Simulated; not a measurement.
**Single-point calculation, with input and output: Co2Ge (part 1 of 3)**

System: Co2Ge (P6₃/mmc, 6 atoms in the cell).
Method: DFT PBE, scalar-relativistic, plane waves, PAW, spin-polarised.

The structure derives from a Materials Project entry. Figures and captions count atoms from 1; the log counts them from 0 in places.

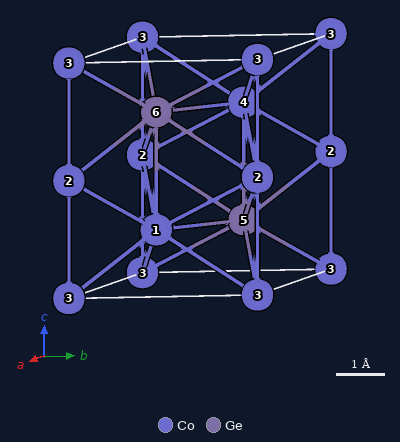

**Figure 1.** The structure (ball-and-stick view of the cell of the calculation, seen slightly off an axis; atoms are numbered from 1 in the order of the input).

Results in brief:

```csv
quantity,value
outcome,converged
space group (tolerance 0.01 Å),P6₃/mmc (194)
electrons treated,96
free energy,−29095.0341 eV
Fermi energy,17.912 eV
gap on the k-point mesh,none (metallic)
net moment of the cell,0.13 μB
integrated absolute moment,0.15 μB
pressure,−0.89 GPa
largest force (length of the vector),under 0.001 eV/Å
hardware,"2 threads of Intel Xeon @ 2.50GHz (Skylake/Cascade Lake), 189 GiB of memory available, shared host"
wall time,76 s (CPU time 1.7 min)
peak memory,0.49 GiB
```

Input file:
```yaml
crystal:
  lattice:
    - [4.0052799007, 0.0, 0.0]
    - [-2.0026399504, 3.4686741433, 0.0]
    - [0.0, 0.0, 5.015049]
  atoms:
    - { symbol: Co, position: [0.66666667, 0.33333333, 0.25], spin: 3.0 }
    - { symbol: Co, position: [0.0, 0.0, 0.5], spin: 3.0 }
    - { symbol: Co, position: [0.0, 0.0, 0.0], spin: 3.0 }
    - { symbol: Co, position: [0.33333333, 0.66666667, 0.75], spin: 3.0 }
    - { symbol: Ge, position: [0.33333333, 0.66666667, 0.25] }
    - { symbol: Ge, position: [0.66666667, 0.33333333, 0.75] }
basis:
  ecutwfc: 420
kpoints:
  mp_grid: { grid: [6, 6, 4] }
hamiltonian:
  xc: pbe
scf:
  occupations: { method: gaussian, width: 0.1 }
  lower_state_search: "off"
output:
  forces: true
  stress: true
  eigenvalues: true
  populations: true
magnetization:
  spin_polarized: true
```

Launched with:
```bash
dft run input.yaml --threads 2 --pin off --max-ram 5120MiB --backend cpu --events-out ev --progress --plain --runs-dir out
```

Output:
```
Engine: dft, x86_64-unknown-linux-gnu
Pseudopotentials: kind: paw
Pseudopotential: Co, paw, valence charge 17, recommended cutoff 420 eV (normal), Co.paw
Pseudopotential: Ge, paw, valence charge 14, recommended cutoff 420 eV (normal), Ge.paw
Functional definition: PBE
  parameter kappa = 0.804
  parameter beta = 0.06672455060314922
  exchange = pbe_x(kappa = kappa, mu = beta*pi^2/3)
  correlation = pbe_c(beta = beta)
Crystal: 6 atoms, lattice volume = 69.674 Å³
Basis set: ecut = 420 eV, 1385 PW (Γ), exchange–correlation on 54×54×72 points (8 copies of the dense FFT grid, shifted against one another)
Bands: 65, of which v1, the nominal top of the filled ones, is band 48 counted from 1 (47 counted from 0)
Symmetry: 24 space group operations
Space group: P63/mmc (ITA 194), of the structure as read, at distance tolerance 4.1e-5 Å
Magnetic group: BNS 194.263 (UNI 1493), of the structure as read, at distance tolerance 4.1e-5 Å
k-points: 21 of 144
Non-local potential: Co, projectors of the file, l = 0: 3, l = 1: 2, l = 2: 3, l = 3: 1
Non-local potential: Ge, projectors of the file, l = 0: 2, l = 1: 2, l = 2: 3, l = 3: 1
PAW form: soft (Blöchl's): semilocal exchange-correlation on the pseudo side does not see the compensation charge
PAW one-centre angular grid: Co, 590 points (default); XC on 64 Gauss nodes
PAW one-centre angular grid: Ge, 590 points (default); XC on 64 Gauss nodes
Initial density: superposition of atomic densities (chi_scale 0.1, normalization cell)
Starting moments: Σ|m| = 12 μB on 4 of 6 sites
Initial wavefunctions: pseudopotential atomic-orbital guess
Functional: x = pbe(κ = 0.804, μ = 0.2195149727645171), c = pbe(β = 0.06672455060314922)
```
